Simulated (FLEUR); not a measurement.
# CrSe2: which magnetic order is lowest, part 2 of 3

Does CrSe2 prefer parallel or opposed moments?

FLEUR MaX-R8.1; PBE with U = 3.5 eV on Cr d; all-electron FLAPW, Dirac cores, scalar-relativistic bands.

So far, largest spin moment in the muffin-tin sphere (μB): step 2 (order 1, typed as ferro +) 3.04.

## Step 3: Start 2: antiferro q=(0,0,1/2) +-

Reversing part of the moments tests the sign of the couplings between them.

The cell is doubled to 6 atoms to hold this order. The mesh is halved along the doubled vector, so that both cells sample the same points. The k list default-1 (kpts.xml, not shown) is a Γ-centred 8×8×2 mesh.

inp.xml

```
<?xml version="1.0" encoding="UTF-8" standalone="no"?>
<fleurInput fleurInputVersion="0.39">
   <comment>
      CrSe2
   </comment>
   <calculationSetup>
      <cutoffs Kmax="3.6" Gmax="10.8" GmaxXC="10.8" numbands="0"/>
      <scfLoop itmax="120" minDistance="0.0001" maxIterBroyd="15" imix="Anderson" alpha="0.05" precondParam="0.0" spinf="2.0" sdNocoIR="T"/>
      <coreElectrons ctail="T" frcor="F" kcrel="0" coretail_lmax="0"/>
      <xcFunctional name="pbe" relativisticCorrections="F"/>
      <magnetism jspins="2"/>
      <soc l_soc="F" theta="0.0" phi="0.0" spav="F"/>
      <expertModes spex="0" secvar="F"/>
      <geometryOptimization l_f="F" forcealpha="1.0" forcemix="BFGS" epsdisp="0.00001" epsforce="0.00001"/>
      <ldaU l_linMix="F" mixParam="0.05" spinf="1.0"/>
   </calculationSetup>
   <cell>
      <bzIntegration valenceElectrons="92.0" mode="hist" fermiSmearingEnergy="0.00183747">
         <kPointListSelection listName="default-1"/>
         <xi:include xmlns:xi="http://www.w3.org/2001/XInclude" href="kpts.xml"> </xi:include>
      </bzIntegration>
      <xi:include xmlns:xi="http://www.w3.org/2001/XInclude" href="sym.xml"> </xi:include>
      <bulkLattice scale="1.0">
         <bravaisMatrix>
            <row-1>    6.6670781183330181     0.0000000000188973     0.0000000000000000</row-1>
            <row-2>   -3.3335390591665091     5.7738590194852479     0.0000000000000000</row-2>
            <row-3>    0.0000000000000000     0.0000000000000000    21.8188793613014802</row-3>
         </bravaisMatrix>
      </bulkLattice>
   </cell>
   <atomSpecies>
      <species name="Chromium (3.000" element="Cr" atomicNumber="24">
         <mtSphere radius="2.29" gridPoints="757" logIncrement="0.016"/>
         <atomicCutoffs lmax="8" lnonsphr="6"/>
         <electronConfig flipSpins="F">
            <coreConfig>(1s1/2) (2s1/2) (2p1/2) (2p3/2)</coreConfig>
            <valenceConfig>(3s1/2) (3p1/2) (3p3/2) (4s1/2) (3d3/2) (3d5/2)</valenceConfig>
            <stateOccupation state="(4s1/2)" spinUp="0.5" spinDown="0.5"/>
            <stateOccupation state="(3d3/2)" spinUp="1.0" spinDown="1.0"/>
            <stateOccupation state="(3d5/2)" spinUp="3.0" spinDown="0.0"/>
         </electronConfig>
         <energyParameters s="4" p="4" d="3" f="4"/>
         <ldaU l="2" U="3.5" J="0.0" l_amf="F"/>
         <lo type="SCLO" l="0" n="3" eDeriv="0"/>
         <lo type="SCLO" l="1" n="3" eDeriv="0"/>
      </species>
      <species name="Chromium (-3.000" element="Cr" atomicNumber="24">
         <mtSphere radius="2.29" gridPoints="757" logIncrement="0.016"/>
         <atomicCutoffs lmax="8" lnonsphr="6"/>
         <electronConfig flipSpins="F">
            <coreConfig>(1s1/2) (2s1/2) (2p1/2) (2p3/2)</coreConfig>
            <valenceConfig>(3s1/2) (3p1/2) (3p3/2) (4s1/2) (3d3/2) (3d5/2)</valenceConfig>
            <stateOccupation state="(4s1/2)" spinUp="0.5" spinDown="0.5"/>
            <stateOccupation state="(3d3/2)" spinUp="1.0" spinDown="1.0"/>
            <stateOccupation state="(3d5/2)" spinUp="0.0" spinDown="3.0"/>
         </electronConfig>
         <energyParameters s="4" p="4" d="3" f="4"/>
         <ldaU l="2" U="3.5" J="0.0" l_amf="F"/>
         <lo type="SCLO" l="0" n="3" eDeriv="0"/>
         <lo type="SCLO" l="1" n="3" eDeriv="0"/>
      </species>
      <species name="Selenium (Se)" element="Se" atomicNumber="34">
         <mtSphere radius="2.29" gridPoints="757" logIncrement="0.016"/>
         <atomicCutoffs lmax="8" lnonsphr="6"/>
         <electronConfig flipSpins="F">
            <coreConfig>(1s1/2) (2s1/2) (2p1/2) (2p3/2) (3s1/2) (3p1/2) (3p3/2)</coreConfig>
            <valenceConfig>(4s1/2) (3d3/2) (3d5/2) (4p1/2) (4p3/2)</valenceConfig>
            <stateOccupation state="(4p1/2)" spinUp="0.666667" spinDown="0.666667"/>
            <stateOccupation state="(4p3/2)" spinUp="1.333333" spinDown="1.333333"/>
         </electronConfig>
         <energyParameters s="4" p="4" d="3" f="4"/>
      </species>
   </atomSpecies>
   <atomGroups>
      <atomGroup species="Chromium (3.000">
         <relPos label="                   1">.0000000000 .0000000000 .0000000000</relPos>
         <force calculate="T" relaxXYZ="TTT"/>
      </atomGroup>
      <atomGroup species="Chromium (-3.000">
         <relPos label="                   2">.0000000000 .0000000000 1.000/2.000</relPos>
         <force calculate="T" relaxXYZ="TTT"/>
      </atomGroup>
      <atomGroup species="Selenium (Se)">
         <relPos label="                   3">-1.000/3.000 1.000/3.000 .3764255050</relPos>
         <relPos label="                   6">1.000/3.000 -1.000/3.000 -.3764255050</relPos>
         <force calculate="T" relaxXYZ="TTT"/>
      </atomGroup>
      <atomGroup species="Selenium (Se)">
         <relPos label="                   4">-1.000/3.000 1.000/3.000 -.1235744950</relPos>
         <relPos label="                   5">1.000/3.000 -1.000/3.000 .1235744950</relPos>
         <force calculate="T" relaxXYZ="TTT"/>
      </atomGroup>
   </atomGroups>
   <output dos="F" band="F" slice="F">
      <bandDOS minEnergy="-.5*Htr" maxEnergy="0.5*Htr" sigma="0.015" storeEVData="T"/>
      <plotting iplot="0" polar="F">
         <plot TwoD="T" vec1="  1.0  0.0  0.0" vec2="  0.0  1.0  0.0" vec3="  0.0  0.0  1.0" zero="  0.0  0.0  0.0" file="plot"/>
      </plotting>
      <moessbauerParams electricFieldGradient="F" isomerShift="F" coreHyperfine="F" valenceHyperfine="F"/>
   </output>
</fleurInput>
```

crystal.txt

```
CrSe2
&input film=F cartesian=F /
3.52806580358  0.00000000001  0.00000000000
-1.76403290179  3.05539461212  0.00000000000
0.00000000000  0.00000000000  11.54605372560
1.8897261246
1.0 1.0 1.0

6
24 0.00000000000  0.00000000000  0.00000000000 : 3.000
24 0.00000000000  0.00000000000  0.50000000000 : -3.000
34 0.66666666667  0.33333333333  0.37642550500
34 0.66666666667  0.33333333333  0.87642550500
34 0.33333333333  0.66666666667  0.12357449500
34 0.33333333333  0.66666666667  0.62357449500

&kpt div1=8 div2=8 div3=2 gamma=T /
```

The run is started by

```bash
OMP_NUM_THREADS=1 inpgen -f crystal.txt > inpgen.log  # inp.xml is then edited as shown
OMP_NUM_THREADS=1 mpirun -n 4 fleur_MPI > fleur.log
```

What it wrote:

```text
[banner, memory and clock lines left out]
Welcome to FLEUR        (www.flapw.de)
      MaX-Release 8.1          (www.max-centre.eu)

 ========== k-point set info ==========
 Selected k-point list: default-1
 k-point list type: mesh
 8 x 8 x 2
 Number of k points: 20

 ------------Calculation Setup---------------------------
 Number of PE/node        :            4
 Number of OMP-threads    :            1
 k-points in parallel     :            4
 pe's per k-point         :            1
 No of k-point loops      :            5
 Eigenvalue solver        :       lapack
 Number of basis functions:          710
 Approximate size of matrices (H+S) per k-point:         0.008 GB
 no density matrix found ... skipping LDA+U
 Reset of history
 Iteration:     1   Distance:      23.38224388 me/bohr^3
 Iteration:     2   Distance:      20.08554485 me/bohr^3
 Iteration:     3   Distance:      12.07797441 me/bohr^3
 Iteration:     4   Distance:       9.24285318 me/bohr^3
 Iteration:     5   Distance:       7.12398634 me/bohr^3
 Iteration:     6   Distance:       3.47128101 me/bohr^3
 Iteration:     7   Distance:       3.18365456 me/bohr^3
 Iteration:     8   Distance:       2.24482281 me/bohr^3
 Iteration:     9   Distance:       1.00982303 me/bohr^3
 Iteration:    10   Distance:       0.48284241 me/bohr^3
 Iteration:    11   Distance:       0.27986918 me/bohr^3
 Iteration:    12   Distance:       0.21875043 me/bohr^3
 Iteration:    13   Distance:       0.07938397 me/bohr^3
 Iteration:    14   Distance:       0.05165695 me/bohr^3
 Iteration:    15   Distance:       0.05160006 me/bohr^3
 Iteration:    16   Distance:       0.03866476 me/bohr^3
 Iteration:    17   Distance:       0.03941301 me/bohr^3
 Iteration:    18   Distance:       0.04219553 me/bohr^3
 Iteration:    19   Distance:       0.01654889 me/bohr^3
 Iteration:    20   Distance:       0.01764200 me/bohr^3
 Iteration:    21   Distance:       0.00679050 me/bohr^3
 Iteration:    22   Distance:       0.00610310 me/bohr^3
 Iteration:    23   Distance:       0.00605561 me/bohr^3
 Iteration:    24   Distance:       0.00234150 me/bohr^3
 Iteration:    25   Distance:       0.00034900 me/bohr^3
 Iteration:    26   Distance:       0.00027300 me/bohr^3
 Iteration:    27   Distance:       0.00014954 me/bohr^3
 Iteration:    28   Distance:       0.00008303 me/bohr^3

 ********************************************************************
 Run finished successfully
 Stop message:
   all done
 ********************************************************************

--- out.xml (last complete iteration) ---
<iteration numberForCurrentRun="   28" overallNumber="   28">
         [... left out ...]
         <bandgap value="0.0000054376" units="eV"/>
         <sumValenceSingleParticleEnergies value="-84.7895282367" units="Htr"/>
         <FermiEnergy value="0.2135166183" units="Htr"/>
         <valenceDensity>
            <mtCharges spin="1">
               <mtCharge atomType="1" total="7.7923385" s="1.1403378" p="3.1324287" d="3.5054651" f="0.0117137"/>
               <mtCharge atomType="2" total="4.7239483" s="1.1043974" p="3.1129453" d="0.4892587" f="0.0140789"/>
               <mtCharge atomType="3" total="7.2138730" s="0.7830348" p="1.4273898" d="5.0005973" f="0.0022097"/>
               <mtCharge atomType="4" total="6.9668052" s="0.7839576" p="1.1704665" d="5.0040935" f="0.0062243"/>
            </mtCharges>
            <mtCharges spin="2">
               <mtCharge atomType="1" total="4.7239508" s="1.1043978" p="3.1129456" d="0.4892605" f="0.0140789"/>
               <mtCharge atomType="2" total="7.7923397" s="1.1403377" p="3.1324284" d="3.5054669" f="0.0117137"/>
               <mtCharge atomType="3" total="6.9668033" s="0.7839576" p="1.1704647" d="5.0040935" f="0.0062243"/>
               <mtCharge atomType="4" total="7.2138719" s="0.7830348" p="1.4273886" d="5.0005973" f="0.0022097"/>
            </mtCharges>
            <spinDependentCharge spin="1" total="46.0000027" interstitial="5.1223595" mtSpheres="40.8776432"/>
            <spinDependentCharge spin="2" total="45.9999973" interstitial="5.1223564" mtSpheres="40.8776408"/>
            <totalCharge value="92.0000000000"/>
         </valenceDensity>
         [... left out ...]
         <magneticMomentsInMTSpheres units="muBohr">
            <globalMagMoment atomType="1" vec="0.00000   0.00000   3.06839"/>
            <localMagMoment atomType="1" vec="0.00000   0.00000   3.06839"/>
            <globalMagMoment atomType="2" vec="0.00000   0.00000  -3.06839"/>
            <localMagMoment atomType="2" vec="0.00000   0.00000  -3.06839"/>
            <globalMagMoment atomType="3" vec="0.00000   0.00000   0.24707"/>
            <localMagMoment atomType="3" vec="0.00000   0.00000   0.24707"/>
            <globalMagMoment atomType="4" vec="0.00000   0.00000  -0.24707"/>
            <localMagMoment atomType="4" vec="0.00000   0.00000  -0.24707"/>
         </magneticMomentsInMTSpheres>
         [... left out ...]
         <totalEnergy value="   -11822.5637441090" units="Htr">
            <sumOfEigenvalues value="    -6848.5897595173">
               <coreElectrons value="-6763.8002312806"/>
               <valenceElectrons value="-84.7895282367"/>
            </sumOfEigenvalues>
            <densityCoulombPotentialIntegral value="-18343.3671461834"/>
            <densityEffectivePotentialIntegral value="-18928.5118053103"/>
            <chargeDenXCDenIntegral value="-449.9642944597"/>
            <FockExchangeEnergyValence value="0.0000000000"/>
            <FockExchangeEnergyCore value="0.0000000000"/>
         [... left out ...]
            <dftUCorrection value="-0.3539538753"/>
            <tkbTimesEntropy value="0.0006574441"/>
            <freeEnergy value="-11822.5644015531"/>
            <extrapolationTo0K value="-11822.5640728311"/>
         </totalEnergy>
         [... left out ...]
         <ldaUDensityMatrixConvergence>
            <distance spin="1" distance="0.000009"/>
            <distance spin="2" distance="0.000009"/>
         </ldaUDensityMatrixConvergence>
         <densityConvergence units="me/bohr^3">
            <chargeDensity spin="1" distance="0.0000504409"/>
            <chargeDensity spin="2" distance="0.0000537283"/>
            <overallChargeDensity distance="0.0000629921"/>
            <spinDensity distance="0.0000830302"/>
         </densityConvergence>
      </iteration>
```

Wall time 66 s (4 MPI ranks of Arm Neoverse V2, shared host); peak memory 0.37 GiB; 4.4 min of CPU time.

Spin moment in the muffin-tin sphere by atom:

```
atom  spin moment in the muffin-tin sphere (μB)
 Cr1                                       3.07
 Cr2                                      -3.07
 Se3                                       0.25
 Se4                                      -0.25
 Se5                                      -0.25
 Se6                                       0.25
```

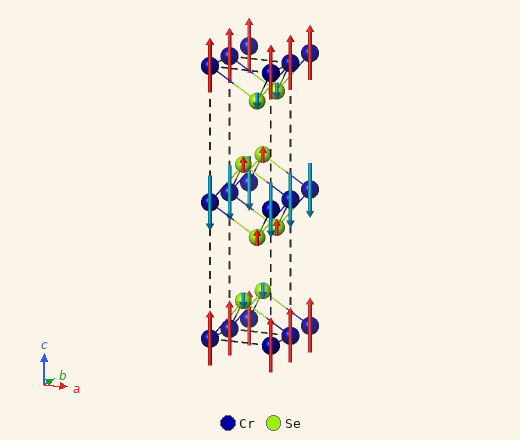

Spin moment in the muffin-tin sphere as arrows, the longest 3.07 μB. Up and down stand for the sign. Arrows give size and sign along the axis of quantisation, drawn up and down the page. Each arrow also spans its atom, so small moments look longer than they are. The two directions have two colours. Bonds to atoms that aren't drawn are left out. 1×2×1 cells are drawn. Some periodic images of atoms are drawn too.

This step gave:

```yaml
free_energy: -321708.3663 eV
program_s_band_gap_on_this_mesh_in_a_metal_only_a_level_spacing: 5.44e-6 eV
magnetization: 0 μB
final_state: antiferromagnetic
```

It lies 4.63 meV a seeded atom over the first start, and its largest moment is 3.07 μB against 3.04 μB.

## Step 4: Order 3, typed as antiferro q=(0,1/2,0) +-

An opposed order shows whether neighbours prefer unlike signs.

The cell is doubled to 6 atoms to hold this order. The mesh is halved along the doubled vector, so that both cells sample the same points. The k list default-1 (kpts.xml, not shown) is a Γ-centred 8×4×4 mesh.

inp.xml, as its differences from that of step 3:

```diff
@@ -24,5 +24,5 @@
          <bravaisMatrix>
-            <row-1>    6.6670781183330181     0.0000000000188973     0.0000000000000000</row-1>
-            <row-2>   -3.3335390591665091     5.7738590194852479     0.0000000000000000</row-2>
-            <row-3>    0.0000000000000000     0.0000000000000000    21.8188793613014802</row-3>
+            <row-1>    6.6670781183708128     0.0000000000000000     0.0000000000000000</row-1>
+            <row-2>   -6.6670781183708128    11.5477180388949066     0.0000000000000000</row-2>
+            <row-3>    0.0000000000000000     0.0000000000000000    10.9094396806507401</row-3>
          </bravaisMatrix>
@@ -79,3 +79,3 @@
       <atomGroup species="Chromium (-3.000">
-         <relPos label="                   2">.0000000000 .0000000000 1.000/2.000</relPos>
+         <relPos label="                   2">.0000000000 1.000/2.000 .0000000000</relPos>
          <force calculate="T" relaxXYZ="TTT"/>
@@ -83,4 +83,4 @@
       <atomGroup species="Selenium (Se)">
-         <relPos label="                   3">-1.000/3.000 1.000/3.000 .3764255050</relPos>
-         <relPos label="                   6">1.000/3.000 -1.000/3.000 -.3764255050</relPos>
+         <relPos label="                   3">-1.000/3.000 1.000/6.000 -.2471489900</relPos>
+         <relPos label="                   6">1.000/3.000 -1.000/6.000 .2471489900</relPos>
          <force calculate="T" relaxXYZ="TTT"/>
@@ -88,4 +88,4 @@
       <atomGroup species="Selenium (Se)">
-         <relPos label="                   4">-1.000/3.000 1.000/3.000 -.1235744950</relPos>
-         <relPos label="                   5">1.000/3.000 -1.000/3.000 .1235744950</relPos>
+         <relPos label="                   4">-1.000/3.000 -1.000/3.000 -.2471489900</relPos>
+         <relPos label="                   5">1.000/3.000 1.000/3.000 .2471489900</relPos>
          <force calculate="T" relaxXYZ="TTT"/>
```

crystal.txt

```
CrSe2
&input film=F cartesian=F /
3.52806580360  0.00000000000  0.00000000000
-3.52806580360  6.11078922420  0.00000000000
0.00000000000  0.00000000000  5.77302686280
1.8897261246
1.0 1.0 1.0

6
24 0.00000000000  0.00000000000  0.00000000000 : 3.000
24 0.00000000000  0.50000000000  0.00000000000 : -3.000
34 0.66666666500  0.16666666500  0.75285101000
34 0.66666666500  0.66666666500  0.75285101000
34 0.33333333500  0.33333333500  0.24714899000
34 0.33333333500  0.83333333500  0.24714899000

&kpt div1=8 div2=4 div3=4 gamma=T /
```

What it wrote:

```text
[banner, memory and clock lines left out]
Welcome to FLEUR        (www.flapw.de)
      MaX-Release 8.1          (www.max-centre.eu)

 ========== k-point set info ==========
 Selected k-point list: default-1
 k-point list type: mesh
 8 x 4 x 4
 Number of k points: 68

 [... set-up left out ...]
 no density matrix found ... skipping LDA+U
 Reset of history
 Iteration:     1   Distance:      23.63000962 me/bohr^3
 Iteration:     2   Distance:      19.18328151 me/bohr^3
 Iteration:     3   Distance:      11.74634395 me/bohr^3
 Iteration:     4   Distance:      10.45695872 me/bohr^3
[...]
[... left out ...]
            <freeEnergy value="-11822.5580539615"/>
            <extrapolationTo0K value="-11822.5575136230"/>
         </totalEnergy>
         [... left out ...]
         <ldaUDensityMatrixConvergence>
            <distance spin="1" distance="0.000010"/>
            <distance spin="2" distance="0.000009"/>
         </ldaUDensityMatrixConvergence>
         <densityConvergence units="me/bohr^3">
            <chargeDensity spin="1" distance="0.0000516693"/>
            <chargeDensity spin="2" distance="0.0000550601"/>
            <overallChargeDensity distance="0.0000961981"/>
            <spinDensity distance="0.0000463527"/>
         </densityConvergence>
      </iteration>
```

It took 3.4 min on 4 MPI ranks; peak memory 0.64 GiB; 14 min of CPU time.

Spin moment in the muffin-tin sphere by atom:

```
atom  spin moment in the muffin-tin sphere (μB)
 Cr1                                       2.97
 Cr2                                      -2.97
 Se3                                      -0.05
 Se4                                       0.05
 Se5                                       0.05
 Se6                                      -0.05
```

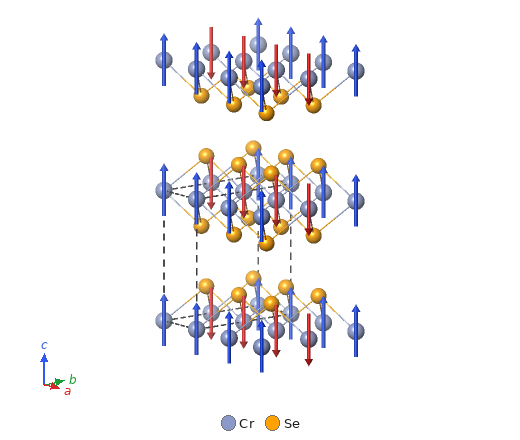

Spin moment in the muffin-tin sphere as arrows, the longest 2.97 μB. Up and down stand for the sign. Arrows give size and sign along the axis of quantisation, drawn up and down the page. The two directions have two colours. Bonds to atoms that aren't drawn are left out. 3×1×2 cells are drawn. Some periodic images of atoms are drawn too.

Numbers from this step:

| Item | Value |
| --- | --- |
| free energy | -321708.1936 eV |
| program's band gap on this mesh (in a metal only a level spacing) | 3.00e-8 eV |
| magnetization | 0 μB |
| final state | antiferromagnetic |

It lies 91.0 meV a seeded atom over the first start, and its largest moment is 2.97 μB against 3.04 μB.

(Part 2 of 3 ends here.)

[Logs and program files are shortened in this print: banners, set-up blocks, solver, clock and traceback lines can be left out without a mark of their own.]

[Logs are printed without paths, hosts, clocks, repeated set-up lines and the standing remarks that a program may print on its own settings, such as how far it seeks lower states.]

[Hosts, paths, dates, database ids (printed as entryN), source tags and the programs' standing remarks are cut or masked in the printed files.]

[Where a cell is said to come from a database of computed structures, the database is the Materials Project.]
